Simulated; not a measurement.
## Single-point calculation of C₂H₂Br (charge −1)

System: C₂H₂Br, charge −1.
Method: RHF-CCSD(T), frozen core/def2-TZVPPD.

The geometry comes from this level: PBE0-D4/def2-TZVPD.

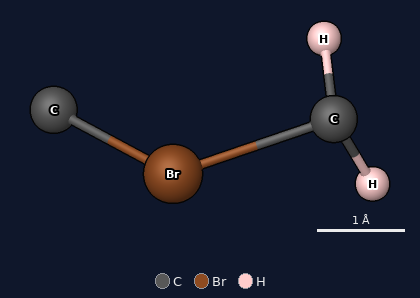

Figure 1. The structure as given in the input (ball-and-stick view, seen at a tilt). Bond lengths as drawn: Br–C 1.79 to 1.97 Å and C–H 1.10 Å.

## Input file
```yaml
crystal:
  periodic: [false, false, false]
  atoms:
    - {symbol: C, position_ang: [0.992445, -0.233218, 0.123432]}
    - {symbol: C, position_ang: [-2.196123, 0.724576, 0.278428]}
    - {symbol: Br, position_ang: [-0.914613, -0.499113, 0.559961]}
    - {symbol: H, position_ang: [1.020468, 0.832227, -0.158108]}
    - {symbol: H, position_ang: [1.097822, -0.824483, -0.803716]}
basis:
  gaussian: {orbitals: "def2-TZVPPD.json"}
total_charge: -1
correlation: {method: ccsd_t}
```

Hardware: 2 threads of Arm Neoverse V1, 23 GiB of memory available, shared host.

Launch command:
```bash
dft run in.yaml --threads 2 --pin off --events-out ev --progress --plain --max-ram 4352MiB
```

## The program's output
```
Functional definition: HF
  name "HF"
  cite "Fock, Z. Phys. 61, 126 (1930) doi:10.1007/BF01340294"
  parent pbe
  exchange = exact_x
  correlation = 0
1002 factors; integrals over basis functions are off by at most 6.9e-4 eV
mean field evaluation 1: about -72079.9536 eV, gradient 3.3e1 eV
mean field evaluation 2: about -72080.1176 eV, gradient 3.3e1 eV
mean field evaluation 4: about -72083.8254 eV, gradient 4.1e0 eV
mean field evaluation 8: about -72084.0198 eV, gradient 1.0e0 eV
mean field evaluation 16: about -72084.0320 eV, gradient 2.7e-6 eV
mean field evaluation 32: about -72083.8806 eV, gradient 2.5e0 eV
mean field evaluation 64: about -72082.6800 eV, gradient 7.6e-3 eV
mean field evaluation 96: about -72082.6800 eV, gradient 9.3e-3 eV
mean field -72084.03199127 eV, -2649.0393153674 hartree, gradient 3.0e-6 eV, S^2 0.000000; 5 other end points of the search recorded, 0 dependent functions left out; unrestricted orbitals would lower it
determinant -72084.03199127 eV, -2649.0393153674 hartree, with singles and doubles -72101.55378040 eV, -2649.6832292413 hartree
determinant -72082.67997000 eV, -2648.9896295021 hartree, with singles and doubles -72099.90937176 eV, -2649.6227983384 hartree
11 core orbitals not correlated: weight in the atoms' cores, before any rotation towards them, 1.000 or more for the frozen orbitals, at most 0.000 for the correlated occupied ones
reference -72084.03199127 eV, -2649.0393153674 hartree; 14, 14 occupied and 140, 140 virtual orbitals, 1002 factors
second order -16.67749482 eV of doubles, -0.00000000 eV of singles
cycle   1  -17.35172037 eV  change   -8.8e-1 eV  update   3.6e-2
cycle   2  -17.39523984 eV  change   -4.4e-2 eV  update   1.2e-2
cycle   3  -17.39733019 eV  change   -2.1e-3 eV  update   1.0e-2
cycle   4  -17.40241062 eV  change   -5.1e-3 eV  update   6.2e-3
cycle   5  -17.40647337 eV  change   -4.1e-3 eV  update   3.8e-3
cycle   6  -17.41063486 eV  change   -4.2e-3 eV  update   2.4e-3
cycle   7  -17.41183135 eV  change   -1.2e-3 eV  update   1.8e-3
cycle   8  -17.41262307 eV  change   -7.9e-4 eV  update   1.3e-3
cycle   9  -17.41271312 eV  change   -9.0e-5 eV  update   1.1e-3
cycle  10  -17.41208271 eV  change    6.3e-4 eV  update   8.7e-4
cycle  11  -17.41219554 eV  change   -1.1e-4 eV  update   6.9e-4
cycle  12  -17.41233511 eV  change   -1.4e-4 eV  update   4.6e-4
cycle  13  -17.41236313 eV  change   -2.8e-5 eV  update   2.2e-4
cycle  14  -17.41243884 eV  change   -7.6e-5 eV  update   1.2e-4
cycle  15  -17.41241735 eV  change    2.1e-5 eV  update   5.4e-5
cycle  16  -17.41244001 eV  change   -2.3e-5 eV  update   2.9e-5
cycle  17  -17.41245870 eV  change   -1.9e-5 eV  update   1.4e-5
cycle  18  -17.41246666 eV  change   -8.0e-6 eV  update   8.2e-6
```

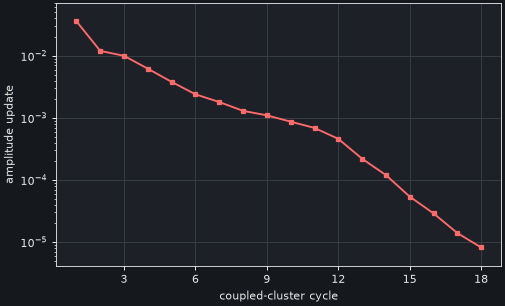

Figure 2. Convergence of the coupled-cluster equations: amplitude update against the coupled-cluster cycle. The residual falls at every step.

```
perturbative correction -0.92465523 eV, -0.0339804529 hartree
Total energy: -72102.36911316 eV, -2649.7131921675 hartree
```

## Results in brief

```csv
quantity,value
outcome,converged
total energy,−72102.3691 eV
mean-field energy,−72084.0320 eV
CCSD correlation,−17.4125 eV
(T) correction,−0.9247 eV
T1 diagnostic,0.032
SCF solution under orbital rotations,stable within restricted orbitals
wall time,82 s (CPU time 2.6 min)
peak memory,1.4 GiB
```
